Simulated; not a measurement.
# Formation energy of V_F in LiTaF₆

An F vacancy (V_F) in LiTaF₆ (R3̄), in a supercell of 64 atoms. The total energies were computed with PBEsol, at geometries from LDA. Formation energies are given with chemical potentials of the pure elements. For F this is the F-rich limit, where the defect costs the most; other conditions shift all charge states alike. Each straight piece belongs to one charge state, whose charge is the slope; dots mark the transition levels.

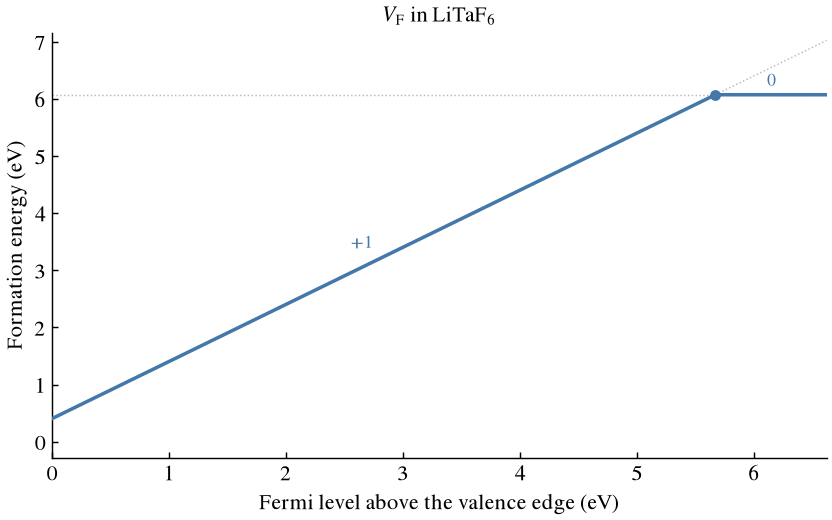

From the valence edge to the conduction edge the lowest charge state goes +1 → 0. The transition level is ε(+1/0) = 5.67 eV above the valence edge.

| charge state | formation energy at the valence edge (eV) | at the conduction edge (eV) |
| --- | --- | --- |
| +1 | 0.40 | 7.02 |
| 0 | 6.07 | 6.07 |

Charge states from +1 to −1 were run. In charge state −1 carriers would sit in a band of the host, so it is left out. Charged states carry corrections for the periodic images and the potential's zero, of up to 0.24 eV. The gap of 6.62 eV is that of PBEsol, which is as a rule too small; with a hybrid functional levels can move by an eV or more too. Whether LiTaF₆ takes this structure at room conditions isn't tested here.

Measured cost of this study's runs, whether or not they are used above, all on 4 threads of Arm Neoverse V2, shared host:

| run | level | formula | atoms | charge | k-mesh | cutoff | wall time |
| --- | --- | --- | --- | --- | --- | --- | --- |
| SCF, from a saved state | PBEsol | Li8Ta8F47 | 63 | -1 | 1×1×1 | 420 eV | 9.7 s |
| SCF and fields at the nuclei, from a saved state | PBEsol, spin-polarised | Li8Ta8F47 | 63 | 0 | 1×1×1 | 420 eV | 21 s |
| SCF, from a saved state | PBEsol | Li8Ta8F47 | 63 | +1 | 1×1×1 | 420 eV | 8.2 s |
| SCF and bands | PBEsol | LiTaF6 | 8 | 0 | 2×2×2 | 420 eV | 5.4 s |
| place-levels (post-processing) | PBEsol | Li8Ta8F47 | 63 | 0 | – | – | 0.16 s |

Each time is that of one step. Some steps read the files of earlier runs, which need not all be listed here.
